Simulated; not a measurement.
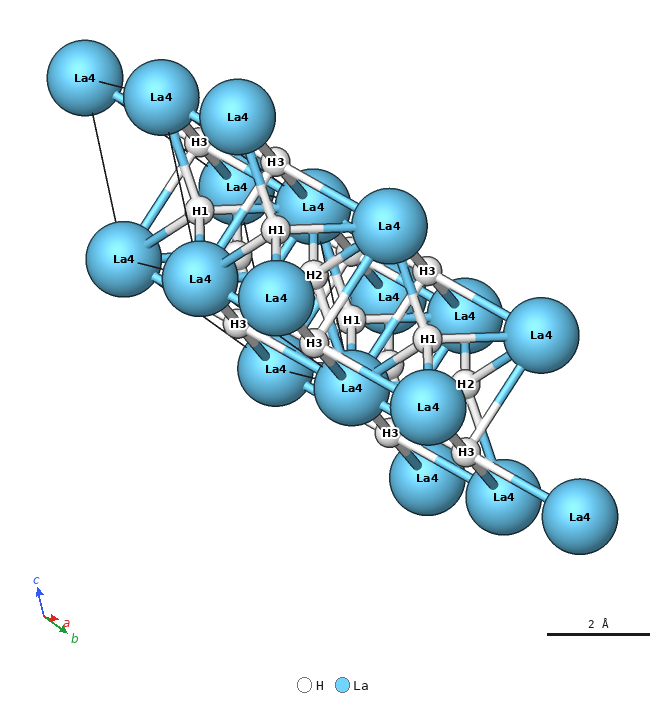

The structure as given in the input (ball-and-stick view of the cell of the calculation, repeated 2 × 2 × 1, seen slightly off an axis; atoms are numbered from 1 in the order of the input).

**Single-point calculation of LaH$_{3}$**

LaH$_{3}$ (I4/mmm, 4 atoms in the cell), computed with DFT, PBE, plane waves, PAW, no spin polarisation.

The structure derives from a Materials Project entry. Figures and captions count atoms from 1; the log counts them from 0 in places.

Input file
```yaml
crystal:
  lattice:
    - [-1.956711507112, 1.956711507112, 2.812160518162]
    - [1.956711507112, -1.956711507112, 2.812160518162]
    - [1.956711507112, 1.956711507112, -2.812160518162]
  atoms:
    - { symbol: H, position: [0.75, 0.25, 0.5] }
    - { symbol: H, position: [0.25, 0.75, 0.5] }
    - { symbol: H, position: [0.5, 0.5, 4.024274827661e-35] }
    - { symbol: La, position: [-1.976084067415e-36, -3.979606868646e-37, -3.481891268198e-36] }
basis:
  ecutwfc: 420
  ecutrho_ratio: 4
kpoints:
  mp_grid: { grid: [12, 12, 12] }
hamiltonian:
  xc: pbe
scf:
  occupations: { method: gaussian, width: 0.05 }
output:
  forces: true
  stress: true
```

Launch command:
```bash
dft run input.yaml --threads 4 --pin off --max-ram 6144MiB --backend cpu --events-out ev --progress --plain --runs-dir out
```

Log
```
Engine: dft, aarch64-unknown-linux-gnu
Pseudopotentials: kind: paw
Pseudopotential: H, paw, valence charge 1, recommended cutoff 420 eV (normal), H.paw
Pseudopotential: La, paw, valence charge 11, recommended cutoff 420 eV (normal), La.paw
Functional definition: PBE
  parameter kappa = 0.804
  parameter beta = 0.06672455060314922
  exchange = pbe_x(kappa = kappa, mu = beta*pi^2/3)
  correlation = pbe_c(beta = beta)
Crystal: 4 atoms, lattice volume = 43.068 Å³
Basis set: ecut = 420 eV, 869 PW (Γ), exchange–correlation on 54×54×54 points (8 copies of the dense FFT grid, shifted against one another)
Bands: 11, of which v1, the nominal top of the filled ones, is band 7 counted from 1 (6 counted from 0)
Symmetry: 16 space group operations
Space group: I4/mmm (ITA 139), of the structure as read, at distance tolerance 3.5e-5 Å
k-points: 163 of 1728
Non-local potential: H, projectors of the file, l = 0: 2, l = 1: 1
Non-local potential: La, projectors of the file, l = 0: 3, l = 1: 2, l = 2: 2, l = 3: 3
PAW form: soft (Blöchl's): semilocal exchange-correlation on the pseudo side does not see the compensation charge
PAW one-centre angular grid: H, 110 points (default); XC on 64 Gauss nodes
PAW one-centre angular grid: La, 590 points (default); XC on 64 Gauss nodes
Initial density: superposition of atomic densities (neutral atoms: chi_scale 0, normalization atom), corrected by the library's trained network
Initial wavefunctions: pseudopotential atomic-orbital guess
Functional: x = pbe(κ = 0.804, μ = 0.2195149727645171), c = pbe(β = 0.06672455060314922)
SCF iter   1: F=—  HF=-6299.992251 eV  |F-HF|=—  |Δ(HF+E_count)|=         —  Δρ=2.83e-3  dr2=2.40e-3  ethr=1.77e-3  ⟨swp⟩=3.7  Hψ=8242  notcnv=0
preconditioner: auto → none  [insulator: Δε(μ)=0.179 eV  Ē_g=11.873 eV  σ=0.050 eV  W_gap=0.78  n_scr=10 (ndim 8)  ℏωp=19.6 eV  f_vac=0.000  D(μ)=0.05/eV (n_scr^D=0)  ε∞_Penn≈3.7]
SCF iter   2: F=—  HF=-6299.992068 eV  |F-HF|=—  |Δ(HF+E_count)|=   1.83e-4  Δρ=1.09e-3  dr2=1.62e-4  ethr=1.71e-5  ⟨swp⟩=2.5  Hψ=3967  notcnv=0
SCF iter   3: F=—  HF=-6299.992308 eV  |F-HF|=—  |Δ(HF+E_count)|=   2.41e-4  Δρ=3.50e-4  dr2=1.37e-5  ethr=1.16e-6  ⟨swp⟩=2.3  Hψ=2735  notcnv=0
SCF iter   4: F=—  HF=-6299.992338 eV  |F-HF|=—  |Δ(HF+E_count)|=   2.97e-5  Δρ=3.03e-5  dr2=4.63e-7  ethr=9.79e-8  ⟨swp⟩=2.0  Hψ=2789  notcnv=0
iter 5 did not close the SCF: its close was put off for the readings that it lacked (scf_convergence_deferred on its scf_iter line)
SCF iter   5: F=-6299.992338 eV  HF=-6299.992338 eV  |F-HF|=3.26e-9  |Δ(HF+E_count)|=   7.12e-8  Δρ=1.01e-5  dr2=2.59e-8  ethr=3.31e-9  ⟨swp⟩=2.0  Hψ=2779  notcnv=0
SCF iter   6: F=-6299.992338 eV  HF=-6299.992338 eV  |F-HF|=1.62e-9  |Δ(HF+E_count)|=   1.22e-8  Δρ=2.17e-6  dr2=5.06e-10  ethr=1.85e-10  ⟨swp⟩=2.0  Hψ=6084  notcnv=0
SCF 1 converged in 6 iterations: F = -6299.992338 eV  dr2 = 5.06e-10
  greatest PAW one-centre occupation: 0.972 electrons in one spin orbital (limit 2), on the La atom at site 3 (counted from 0), in its partial waves of l = 0
```

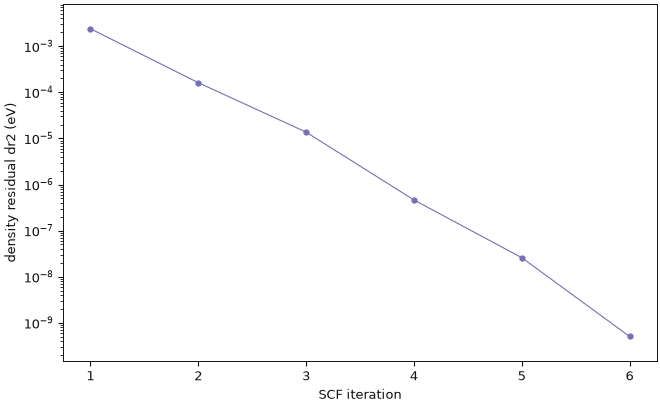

Convergence of the self-consistent field: density residual dr2 against the SCF iteration. The residual falls at every step.

```
SCF converged after 6 iterations
Free energy (F): -6299.992338 eV
Harris-Foulkes:  -6299.992338 eV  (|F-HF|=1.62e-9)
Internal energy: -6299.992277 eV  (E = F + TS)
E sigma→0 (E₀):  -6299.992308 eV
Entropy (-TS):   -0.000061 eV (-0.015 meV/atom)
Fermi energy:    10.784076 eV
--- Per-component energies (eV) ---
  E_band       = -46.230469
  E_kinetic    = 232.127290
  E_local      = -326.408058  (includes V_loc(G=0)·N_el)
  E_nonlocal   = 100.460192
  E_hartree    = 98.556118
  E_xc         = -166.824423
  E_vxc        = -183.137565  (∫ρ·V_xc dr)
  E_paw        = -5418.614339  (= ΣΔE_a)
  E_vpaw       = -66.381024  (= ΣTr[D̂ρ^β])
  E_aug_tail   = -0.003559  (compensation charges beyond the density's cutoff)
  E_ewald      = -819.285497
  E_smearing   = -0.000061  (= −TS)
  E_closure    = 0.000000  (closes the sum)
  Σ components = -6299.992338   (vs F -6299.992338, Δ=0.00e0)
--- Forces (eV/Å), atoms counted from 1 ---
  atom   1  H     -0.00000000    -0.00000000     0.00000000
  atom   2  H     -0.00000000     0.00000000     0.00000000
  atom   3  H     -0.00000000     0.00000000     0.00000000
  atom   4  La     0.00000000     0.00000000    -0.00000000
  max |Σ_I F_I| component: 3.25e-19 eV/Å
--- Stress (GPa, compression-positive) ---
        0.254585       0.000000       0.000000
        0.000000       0.254585      -0.000000
        0.000000       0.000000       0.100252
  P = ⅓ Tr σ = 0.2031 GPa (2.031 kbar)
```

Summary

| quantity | value |
| --- | --- |
| outcome | converged |
| space group (tolerance 0.01 Å) | I4/mmm (139) |
| electrons treated | 14 |
| free energy | −6299.9923 eV |
| Fermi energy | 10.784 eV |
| pressure | 0.20 GPa |
| largest force (length of the vector) | under 0.001 eV/Å |
| hardware | 4 threads of Arm Neoverse V1, 24 GiB of memory available, shared host |
| wall time | 1.3 s (CPU time 4.5 s) |
| peak memory | 0.38 GiB |

Settings chosen away from the usual ones: kpoints.mp_grid.grid = [12, 12, 12].
